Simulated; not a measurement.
**The self-interstitial Sb_i (4-fold void) in Li5SbO5 (C2/m) at charge +1**

Wanted: the geometry of Sb_i (4-fold void) at charge +1 in Li5SbO5 (C2/m), and the states that it brings. We take a cell of 88 host atoms with 1 Sb put in.

Calculated with an electronic-structure code; plane-wave PAW DFT, PBEsol; relaxation and single points of a defect supercell at fixed charge in a uniform background.

### 1. Starting point

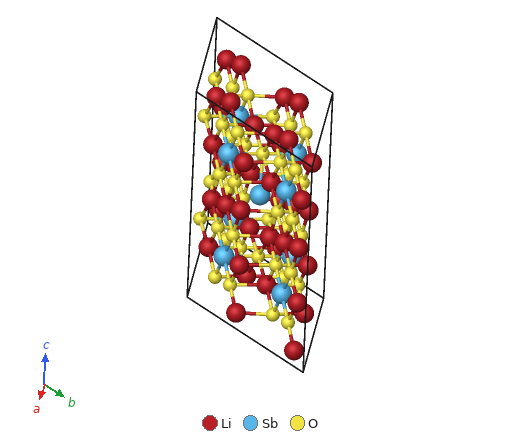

The starting structure, seen slightly off an axis (lithium red, antimony blue, oxygen yellow).

The cell holds 89 atoms: 40 Li, 9 Sb and 40 O. Cell: a = 10.478 Å, b = 10.478 Å, c = 11.601 Å, α = 107.4°, β = 107.4°, γ = 45.2°. It derives from Li5SbO5 (space group C2/m). Nearest the centre at fractional (0.243, 0.243, 0.294): Sb89 at 0.00 Å, Li1 at 2.08 Å, Li3 at 2.08 Å, Li24 at 2.09 Å, Li46 at 2.09 Å, O19 at 2.35 Å, Li4 at 2.59 Å, O53 at 2.60 Å. The cell carries charge +1.

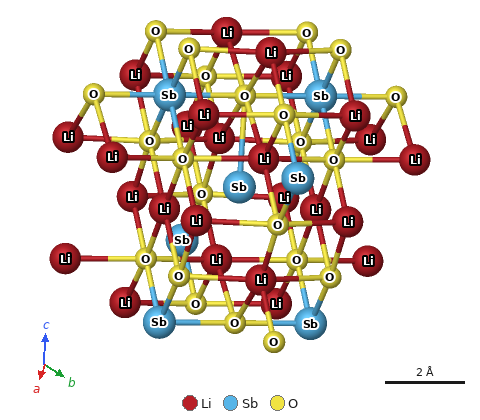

The atoms within 5 Å of the centre.

Screening for the image-charge correction: ε∞ = (3.28, 3.42, 3.24), ε0 = principal values (10.17, 11.71, 14.19), from a response run on this crystal (DFPT, PBEsol) at that run's own cell.

The cell's shortest repeat is 8.1 Å.

### 2. Relaxation, PBEsol

Each atom starts 0.05 Å or so off its site in a random direction: a symmetric start keeps its symmetry, and would miss off-centre moves and Jahn–Teller distortions. Forces are taken at one point at (¼, ¼, ¼). The cell holds 1 electron fewer than the neutral one, with a uniform background that keeps it neutral on the whole.

The input, qp1.relax/input.yaml:

```yaml
crystal:
  lattice:
    - [9.67252098, -4.02857631, -0.00426999]
    - [9.67252098, 4.02857631, -0.00426999]
    - [-3.76185093, 0.0, 10.97365032]
  atoms:
    - { symbol: Li, position: [0.14416166, 0.14416166, 0.32854629] }
    - { symbol: Li, position: [0.0, 0.0, 0.25] }
    - { symbol: Li, position: [0.34427385, 0.34427385, 0.43001391] }
    - { symbol: Li, position: [0.15572615, 0.15572615, 0.06998609] }
    - { symbol: Li, position: [0.35583834, 0.35583834, 0.17145371] }
    - { symbol: Sb, position: [0.0, 0.0, 0.0] }
    - { symbol: O, position: [0.07251339, 0.07251339, 0.41288109] }
    - { symbol: O, position: [0.25, 0.25, 0.0] }
    - { symbol: O, position: [0.42104472, 0.42104472, 0.34073076] }
    - { symbol: O, position: [0.07895528, 0.07895528, 0.15926924] }
    - { symbol: O, position: [0.42748661, 0.42748661, 0.08711891] }
    - { symbol: Li, position: [0.14416166, 0.14416166, 0.82854629] }
    - { symbol: Li, position: [0.0, 0.0, 0.75] }
    - { symbol: Li, position: [0.34427385, 0.34427385, 0.93001391] }
    - { symbol: Li, position: [0.15572615, 0.15572615, 0.56998609] }
    - { symbol: Li, position: [0.35583834, 0.35583834, 0.67145371] }
    - { symbol: Sb, position: [0.0, 0.0, 0.5] }
    - { symbol: O, position: [0.07251339, 0.07251339, 0.91288109] }
    - { symbol: O, position: [0.25, 0.25, 0.5] }
    - { symbol: O, position: [0.42104472, 0.42104472, 0.84073076] }
    - { symbol: O, position: [0.07895528, 0.07895528, 0.65926924] }
    - { symbol: O, position: [0.42748661, 0.42748661, 0.58711891] }
    - { symbol: Li, position: [0.14416166, 0.64416166, 0.32854629] }
    - { symbol: Li, position: [0.0, 0.5, 0.25] }
    - { symbol: Li, position: [0.34427385, 0.84427385, 0.43001391] }
    - { symbol: Li, position: [0.15572615, 0.65572615, 0.06998609] }
    - { symbol: Li, position: [0.35583834, 0.85583834, 0.17145371] }
    - { symbol: Sb, position: [0.0, 0.5, 0.0] }
    - { symbol: O, position: [0.07251339, 0.57251339, 0.41288109] }
    - { symbol: O, position: [0.25, 0.75, 0.0] }
    - { symbol: O, position: [0.42104472, 0.92104472, 0.34073076] }
    - { symbol: O, position: [0.07895528, 0.57895528, 0.15926924] }
    - { symbol: O, position: [0.42748661, 0.92748661, 0.08711891] }
    - { symbol: Li, position: [0.14416166, 0.64416166, 0.82854629] }
    - { symbol: Li, position: [0.0, 0.5, 0.75] }
    - { symbol: Li, position: [0.34427385, 0.84427385, 0.93001391] }
    - { symbol: Li, position: [0.15572615, 0.65572615, 0.56998609] }
    - { symbol: Li, position: [0.35583834, 0.85583834, 0.67145371] }
    - { symbol: Sb, position: [0.0, 0.5, 0.5] }
    - { symbol: O, position: [0.07251339, 0.57251339, 0.91288109] }
    - { symbol: O, position: [0.25, 0.75, 0.5] }
    - { symbol: O, position: [0.42104472, 0.92104472, 0.84073076] }
    - { symbol: O, position: [0.07895528, 0.57895528, 0.65926924] }
    - { symbol: O, position: [0.42748661, 0.92748661, 0.58711891] }
    - { symbol: Li, position: [0.64416166, 0.14416166, 0.32854629] }
    - { symbol: Li, position: [0.5, 0.0, 0.25] }
    - { symbol: Li, position: [0.84427385, 0.34427385, 0.43001391] }
    - { symbol: Li, position: [0.65572615, 0.15572615, 0.06998609] }
    - { symbol: Li, position: [0.85583834, 0.35583834, 0.17145371] }
    - { symbol: Sb, position: [0.5, 0.0, 0.0] }
    - { symbol: O, position: [0.57251339, 0.07251339, 0.41288109] }
    - { symbol: O, position: [0.75, 0.25, 0.0] }
    - { symbol: O, position: [0.92104472, 0.42104472, 0.34073076] }
    - { symbol: O, position: [0.57895528, 0.07895528, 0.15926924] }
    - { symbol: O, position: [0.92748661, 0.42748661, 0.08711891] }
    - { symbol: Li, position: [0.64416166, 0.14416166, 0.82854629] }
    - { symbol: Li, position: [0.5, 0.0, 0.75] }
    - { symbol: Li, position: [0.84427385, 0.34427385, 0.93001391] }
    - { symbol: Li, position: [0.65572615, 0.15572615, 0.56998609] }
    - { symbol: Li, position: [0.85583834, 0.35583834, 0.67145371] }
    - { symbol: Sb, position: [0.5, 0.0, 0.5] }
    - { symbol: O, position: [0.57251339, 0.07251339, 0.91288109] }
    - { symbol: O, position: [0.75, 0.25, 0.5] }
    - { symbol: O, position: [0.92104472, 0.42104472, 0.84073076] }
    - { symbol: O, position: [0.57895528, 0.07895528, 0.65926924] }
    - { symbol: O, position: [0.92748661, 0.42748661, 0.58711891] }
    - { symbol: Li, position: [0.64416166, 0.64416166, 0.32854629] }
    - { symbol: Li, position: [0.5, 0.5, 0.25] }
    - { symbol: Li, position: [0.84427385, 0.84427385, 0.43001391] }
    - { symbol: Li, position: [0.65572615, 0.65572615, 0.06998609] }
    - { symbol: Li, position: [0.85583834, 0.85583834, 0.17145371] }
    - { symbol: Sb, position: [0.5, 0.5, 0.0] }
    - { symbol: O, position: [0.57251339, 0.57251339, 0.41288109] }
    - { symbol: O, position: [0.75, 0.75, 0.0] }
    - { symbol: O, position: [0.92104472, 0.92104472, 0.34073076] }
    - { symbol: O, position: [0.57895528, 0.57895528, 0.15926924] }
    - { symbol: O, position: [0.92748661, 0.92748661, 0.08711891] }
    - { symbol: Li, position: [0.64416166, 0.64416166, 0.82854629] }
    - { symbol: Li, position: [0.5, 0.5, 0.75] }
    - { symbol: Li, position: [0.84427385, 0.84427385, 0.93001391] }
    - { symbol: Li, position: [0.65572615, 0.65572615, 0.56998609] }
    - { symbol: Li, position: [0.85583834, 0.85583834, 0.67145371] }
    - { symbol: Sb, position: [0.5, 0.5, 0.5] }
    - { symbol: O, position: [0.57251339, 0.57251339, 0.91288109] }
    - { symbol: O, position: [0.75, 0.75, 0.5] }
    - { symbol: O, position: [0.92104472, 0.92104472, 0.84073076] }
    - { symbol: O, position: [0.57895528, 0.57895528, 0.65926924] }
    - { symbol: O, position: [0.92748661, 0.92748661, 0.58711891] }
    - { symbol: Sb, position: [0.242796, 0.242796, 0.293623] }
  host:
    repeats: [2, 2, 2]
    atoms:
      - { symbol: Li, position: [0.28832333, 0.28832333, 0.65709259] }
      - { symbol: Li, position: [0.0, 0.0, 0.5] }
      # ... 9 more atoms of the perfect host
total_charge: 1
basis:
  ecutwfc: 420
  xc_grid: 2
hamiltonian:
  xc: pbesol
kpoints:
  mp_grid: { grid: [1, 1, 1], shift: [0.25, 0.25, 0.25] }
scf:
  occupations: { method: fixed }
  max_iter: 80
output:
  forces: true
  charged_corrections:
    epsilon: [3.28, 3.42, 3.24]
    static_epsilon: [[14.06, 0.0, 0.71], [0.0, 11.71, 0.0], [0.71, 0.0, 10.3]]
    defect_position: [0.242796, 0.242796, 0.293623]
relax:
  f_tol: 0.02
  max_steps: 80
  random_displacement: { amplitude: 0.05, seed: 3335 }
checkpoint:
  write: "../qp1.relax.run"
  compress: false
  write_wavefunctions: true
  write_every: 100000
```

Command:

```bash
$ dft run input.yaml --threads 4 --pin off --max-ram 7536MiB --backend cpu --events-out ev --progress --plain --runs-dir out
```

Numbers of over 12 decimals in the logs are rounded to 6 here.

What it wrote:

```text
[... repeated set-up lines and file paths are left out, and long positions are rounded to six places ...]
Engine: dft, aarch64-unknown-linux-gnu
Pseudopotentials: kind: paw
Pseudopotential: Li, paw, valence charge 3, recommended cutoff 420 eV (normal), Li.paw
Pseudopotential: Sb, paw, valence charge 15, recommended cutoff 420 eV (normal), Sb.paw
Pseudopotential: O, paw, valence charge 6, recommended cutoff 420 eV (normal), O.paw
Functional definition: PBEsol
  exchange = pbesol_x
  correlation = pbesol_c
Crystal: 89 atoms, lattice volume = 855.080 Å³
Basis set: ecut = 420 eV, 16739 PW (Γ), exchange–correlation on 144×144×160 points (8 copies of the dense FFT grid, shifted against one another)
Bands: 336, of which v1, the nominal top of the filled ones, is band 247 counted from 1 (246 counted from 0)
Symmetry: 1 space group operations
k-points: 1
Non-local potential: Li, projectors of the file, l = 0: 3, l = 1: 2, l = 2: 1
Non-local potential: Sb, projectors of the file, l = 0: 2, l = 1: 2, l = 2: 2, l = 3: 2
Non-local potential: O, projectors of the file, l = 0: 2, l = 1: 2, l = 2: 1
PAW form: soft (Blöchl's): semilocal exchange-correlation on the pseudo side does not see the compensation charge
PAW frozen core: Sb, regenerated for the run's functional, and the local potential with it (the file was generated under x = pbe(κ = 0.804, μ = 0.219515), c = pbe(β = 0.066725))
PAW frozen core: O, regenerated for the run's functional, and the local potential with it (the file was generated under x = pbe(κ = 0.804, μ = 0.219515), c = pbe(β = 0.066725))
PAW one-centre angular grid: Li, 110 points (default); XC on 64 Gauss nodes
PAW one-centre angular grid: Sb, 590 points (default); XC on 64 Gauss nodes
PAW one-centre angular grid: O, 110 points (default); XC on 64 Gauss nodes
Initial density: superposition of atomic densities (neutral atoms scaled as one to the charged cell's electrons: chi_scale 0, normalization atom), corrected by the library's trained network
Initial wavefunctions: pseudopotential atomic-orbital guess
Functional: x = pbesol(κ = 0.804, μ = 0.123457), c = pbesol(β = 0.046)
SCF iter   1: F=—  HF=-88289.654723 eV  |F-HF|=—  |Δ(HF+E_count)|=         —  Δρ=1.18e-2  dr2=1.26e0  ethr=1.77e-3  ⟨swp⟩=4.0  Hψ=1001  notcnv=0  defer=87
preconditioner: auto → Resta (q_TF=auto, 2.490 Å⁻¹)  ε∞=3.3  [insulator: Δε(μ)=0.229 eV  Ē_g=15.158 eV  n_scr=214 (ndim 8)  ℏωp=22.9 eV  f_vac=0.078  ε∞_Penn≈3.3]
SCF iter   2: F=—  HF=-88289.309572 eV  |F-HF|=—  |Δ(HF+E_count)|=   3.45e-1  Δρ=5.00e-3  dr2=2.33e-1  ethr=2.56e-4  ⟨swp⟩=3.0  Hψ=469  notcnv=0  defer=87
SCF iter   3: F=—  HF=-88289.369038 eV  |F-HF|=—  |Δ(HF+E_count)|=   5.95e-2  Δρ=1.12e-2  dr2=1.34e0  ethr=4.71e-5  ⟨swp⟩=3.0  Hψ=418  notcnv=0  defer=87  recentre
SCF iter   4: F=—  HF=-88289.282898 eV  |F-HF|=—  |Δ(HF+E_count)|=   8.61e-2  Δρ=2.57e-3  dr2=6.85e-2  ethr=4.71e-5  ⟨swp⟩=3.0  Hψ=418  notcnv=0  defer=87
SCF iter   5: F=—  HF=-88289.281855 eV  |F-HF|=—  |Δ(HF+E_count)|=   1.04e-3  Δρ=1.16e-2  dr2=1.46e0  ethr=1.39e-5  ⟨swp⟩=3.0  Hψ=428  notcnv=0  defer=87  recentre
SCF iter   6: F=—  HF=-88289.274717 eV  |F-HF|=—  |Δ(HF+E_count)|=   7.14e-3  Δρ=3.44e-3  dr2=1.29e-1  ethr=1.39e-5  ⟨swp⟩=3.0  Hψ=469  notcnv=0  defer=86
SCF iter   7: F=—  HF=-88289.270089 eV  |F-HF|=—  |Δ(HF+E_count)|=   4.63e-3  Δρ=1.39e-3  dr2=2.30e-2  ethr=1.39e-5  ⟨swp⟩=2.0  Hψ=255  notcnv=0  defer=84
SCF iter   8: F=—  HF=-88289.270871 eV  |F-HF|=—  |Δ(HF+E_count)|=   7.82e-4  Δρ=4.13e-3  dr2=1.84e-1  ethr=4.66e-6  ⟨swp⟩=2.0  Hψ=376  notcnv=0  defer=83  recentre
SCF iter   9: F=—  HF=-88289.268559 eV  |F-HF|=—  |Δ(HF+E_count)|=   2.31e-3  Δρ=1.16e-3  dr2=1.59e-2  ethr=4.66e-6  ⟨swp⟩=1.0  Hψ=253  notcnv=0  defer=83
SCF iter  10: F=—  HF=-88289.267108 eV  |F-HF|=—  |Δ(HF+E_count)|=   1.45e-3  Δρ=9.10e-4  dr2=9.38e-3  ethr=3.21e-6  ⟨swp⟩=2.0  Hψ=374  notcnv=0  defer=83
SCF iter  11: F=—  HF=-88289.267011 eV  |F-HF|=—  |Δ(HF+E_count)|=   9.72e-5  Δρ=4.10e-3  dr2=1.83e-1  ethr=1.90e-6  ⟨swp⟩=1.0  Hψ=253  notcnv=0  defer=83
SCF iter  12: F=—  HF=-88289.267635 eV  |F-HF|=—  |Δ(HF+E_count)|=   6.24e-4  Δρ=5.31e-3  dr2=3.05e-1  ethr=1.90e-6  ⟨swp⟩=1.0  Hψ=253  notcnv=0  defer=83
SCF iter  13: F=—  HF=-88289.266510 eV  |F-HF|=—  |Δ(HF+E_count)|=   1.12e-3  Δρ=1.57e-3  dr2=2.67e-2  ethr=1.90e-6  ⟨swp⟩=1.0  Hψ=253  notcnv=0  defer=83
SCF iter  14: F=—  HF=-88289.266310 eV  |F-HF|=—  |Δ(HF+E_count)|=   2.00e-4  Δρ=7.28e-4  dr2=5.84e-3  ethr=1.90e-6  ⟨swp⟩=1.0  Hψ=253  notcnv=0  defer=83
SCF iter  15: F=—  HF=-88289.266258 eV  |F-HF|=—  |Δ(HF+E_count)|=   5.20e-5  Δρ=6.32e-4  dr2=4.32e-3  ethr=1.18e-6  ⟨swp⟩=1.0  Hψ=253  notcnv=0  defer=83
SCF iter  16: F=—  HF=-88289.266241 eV  |F-HF|=—  |Δ(HF+E_count)|=   1.72e-5  Δρ=3.22e-4  dr2=1.13e-3  ethr=8.74e-7  ⟨swp⟩=1.0  Hψ=253  notcnv=0  defer=83
SCF iter  17: F=—  HF=-88289.266236 eV  |F-HF|=—  |Δ(HF+E_count)|=   5.37e-6  Δρ=1.43e-4  dr2=2.28e-4  ethr=2.28e-7  ⟨swp⟩=1.0  Hψ=253  notcnv=0  defer=83
SCF iter  18: F=—  HF=-88289.266232 eV  |F-HF|=—  |Δ(HF+E_count)|=   4.13e-6  Δρ=6.81e-5  dr2=5.29e-5  ethr=4.62e-8  ⟨swp⟩=1.0  Hψ=253  notcnv=0  defer=83
[...]
relax step  10: F+E_penalty+E_count = -88295.64030996 eV  Δ(F+E_penalty+E_count) = -1.849e-2 eV  max|allowed force component| = 2.536e-1 eV/Å  Δτ_max = 0.0487 Å  (6 SCF iters, dr2 threshold 8.22e-5 eV, accepted)
relax step  11: F+E_penalty+E_count = -88295.67362443 eV  Δ(F+E_penalty+E_count) = -3.331e-2 eV  max|allowed force component| = 1.766e-1 eV/Å  Δτ_max = 0.1280 Å  (7 SCF iters, dr2 threshold 3.29e-5 eV, accepted)
relax step  12: F+E_penalty+E_count = -88295.69226266 eV  Δ(F+E_penalty+E_count) = -1.864e-2 eV  max|allowed force component| = 8.236e-2 eV/Å  Δτ_max = 0.0356 Å  (5 SCF iters, dr2 threshold 1.51e-5 eV, accepted)
relax step  13: F+E_penalty+E_count = -88295.68925335 eV  Δ(F+E_penalty+E_count) = +3.009e-3 eV  max|allowed force component| = 2.437e-1 eV/Å  Δτ_max = 0.1222 Å  (8 SCF iters, dr2 threshold 1.47e-6 eV, rejected (line search))
relax step  14: F+E_penalty+E_count = -88295.70620565 eV  Δ(F+E_penalty+E_count) = -1.394e-2 eV  max|allowed force component| = 3.934e-2 eV/Å  Δτ_max = 0.0596 Å  (9 SCF iters, accepted)
relax step  15: F+E_penalty+E_count = -88295.67784243 eV  Δ(F+E_penalty+E_count) = +2.836e-2 eV  max|allowed force component| = 2.711e-1 eV/Å  Δτ_max = 0.0675 Å  (9 SCF iters, rejected (line search))
relax step  16: F+E_penalty+E_count = -88295.70938632 eV  Δ(F+E_penalty+E_count) = -3.181e-3 eV  max|allowed force component| = 4.553e-2 eV/Å  Δτ_max = 0.0328 Å  (9 SCF iters, accepted)
relax step  17: F+E_penalty+E_count = -88295.71045507 eV  Δ(F+E_penalty+E_count) = -1.069e-3 eV  max|allowed force component| = 2.571e-2 eV/Å  Δτ_max = 0.0190 Å  (7 SCF iters, dr2 threshold 4.73e-7 eV, accepted)
relax step  18: F+E_penalty+E_count = -88295.71091909 eV  Δ(F+E_penalty+E_count) = -4.640e-4 eV  max|allowed force component| = 3.349e-2 eV/Å  Δτ_max = 0.0054 Å  (7 SCF iters, accepted)
relax step  19: F+E_penalty+E_count = -88295.71038452 eV  Δ(F+E_penalty+E_count) = +5.346e-4 eV  max|allowed force component| = 3.086e-2 eV/Å  Δτ_max = 0.0231 Å  (8 SCF iters, rejected (line search))
[...]
relax step  20: F+E_penalty+E_count = -88295.71133506 eV  Δ(F+E_penalty+E_count) = -4.160e-4 eV  max|allowed force component| = 9.412e-3 eV/Å  Δτ_max = 0.0093 Å  (7 SCF iters, accepted)
NSCF: frozen V_eff on 1 k-points
the band table was solved once a step of the walk had ended and its energy, with any forces and stress, was formed, with the checks that follow a solve (1534 applications of the Hamiltonian). They found nothing against the state; [...]
SCF converged after 7 iterations
Free energy (F): -88295.711335 eV
Harris-Foulkes:  -88295.711335 eV  (|F-HF|=7.57e-10)
Internal energy: -88295.711335 eV  (E = F + TS)
E sigma→0 (E₀):  -88295.711335 eV
Fermi energy:    7.888087 eV
--- Per-component energies (eV) ---
  E_band       = -5082.294540
  E_kinetic    = 9843.025013
  E_local      = -36876.621845  (includes V_loc(G=0)·N_el)
  E_nonlocal   = 3965.988046
  E_hartree    = 14837.828507
  E_xc         = -4615.102636
  E_vxc        = -5215.419862  (∫ρ·V_xc dr)
  E_paw        = -47456.055588  (= ΣΔE_a)
  E_vpaw       = -6475.018192  (= ΣTr[D̂ρ^β])
  E_aug_tail   = 0.098304  (compensation charges beyond the density's cutoff)
  E_ewald      = -27999.269366
  E_core_change = 4.398229  (= ΣΔE_core)
  E_smearing   = -0.000000  (= −TS)
  E_closure    = 0.000000  (closes the sum)
  E_deformation_potential = 17.003369  (in the stress; not in F)
  Σ components = -88295.711335   (vs F -88295.711335, Δ=0.00e0)
--- Forces (eV/Å), atoms counted from 1 ---
  atom   1  Li    -0.00031006    -0.00070547    -0.00254463
  atom   2  Li    -0.00125238     0.00018901    -0.00112576
  atom   3  Li    -0.00021007     0.00087288    -0.00374621
  atom   4  Li     0.00066809     0.00004763    -0.00336377
  [... 14 atoms left out ...]
  atom  19  O      0.00046058    -0.00821645     0.00068903
  [... 4 atoms left out ...]
  atom  24  Li     0.00024772    -0.00284147     0.00286478
  [... 4 atoms left out ...]
  atom  29  O     -0.00210743    -0.00157626     0.00057229
  [... 1 atom left out ...]
  atom  31  O      0.00074467    -0.00171315     0.00309242
  [... 14 atoms left out ...]
  atom  46  Li    -0.00010772     0.00183855    -0.00179028
  [... 6 atoms left out ...]
  atom  53  O      0.00025869     0.00221526     0.00288249
  [... 35 atoms left out ...]
  atom  89  Sb     0.00413259     0.00026490     0.00661427
  max |Σ_I F_I| component: 1.64e-4 eV/Å
--- Charged-cell corrections in eV (Makov–Payne, q = +1.000 e, ε = [[14.060, 0.000, 0.710], [0.000, 11.710, 0.000], [0.710, 0.000, 10.300]]) ---
  F (periodic)     = -88295.711335  (uncorrected; the corrections below are reported, never added to it)
  E_corr1          = +0.174125  (monopole, q²α_M/2ε̄L, of the cell on which ε is isotropic)
  F Makov-Payne    = -88295.537210  (F + E_corr1; no measured alignment; for a localised charge, not one spread in a band: unchecked)
  no potential alignment in this run, which stands beside a crystal: run the host's input off dft write-host-input, and read the two finished runs by dft place-levels (neither reads a slab, a wire or a sheet, whose cell leaves a vacuum)
--- Band table (eV) ---
  k-point 0: bands = ["-37.7788", "-37.1444", "-37.0054", "-36.9711", [... 328 left out ...] "17.5572", "17.6600", "17.7837", "17.8754"]
--- Relaxed structure (20 steps of the walk, 17 accepted, 0 SCFs on fresh bases) ---
  F+E_penalty+E_count = -88295.71133506 eV   max|allowed force component| = 9.412e-3 eV/Å
  atoms:
    - { symbol: Li, position: [0.173566, 0.085370, 0.318678] }
    - { symbol: Li, position: [0.000926, -0.009735, 0.246244] }
    - { symbol: Li, position: [0.354990, 0.343135, 0.430345] }
    - { symbol: Li, position: [0.188707, 0.094447, 0.061420] }
    [... 14 atoms left out ...]
    - { symbol: O, position: [0.244344, 0.256407, 0.469339] }
    [... 4 atoms left out ...]
    - { symbol: Li, position: [-0.070603, 0.630177, 0.256999] }
    [... 4 atoms left out ...]
    - { symbol: O, position: [0.040513, 0.620209, 0.427449] }
    [... 1 atom left out ...]
    - { symbol: O, position: [0.441136, 0.898884, 0.343489] }
    [... 14 atoms left out ...]
    - { symbol: Li, position: [0.512554, -0.017250, 0.248127] }
    [... 6 atoms left out ...]
    - { symbol: O, position: [0.917328, 0.443409, 0.335340] }
    [... 35 atoms left out ...]
    - { symbol: Sb, position: [0.154580, 0.303316, 0.247640] }
```

It took 5.2 min on 4 threads of Arm Neoverse V1, shared host; peak memory 1.9 GiB.

(Continued in part 2 of 2.)

[Logs are printed without paths, hosts, clocks, repeated set-up lines and the standing remarks that a program may print on its own settings, such as how far it seeks lower states.]

[Hosts, paths, dates, database ids (printed as entryN), source tags and the programs' standing remarks are cut or masked in the printed files.]

[A defect's name tells the site on which it was built; relaxed atoms can leave that site.]

[For some hosts the program warned that the k-mesh of the response run may be too coarse for force constants and the static dielectric constant; such warnings are not shown here.]
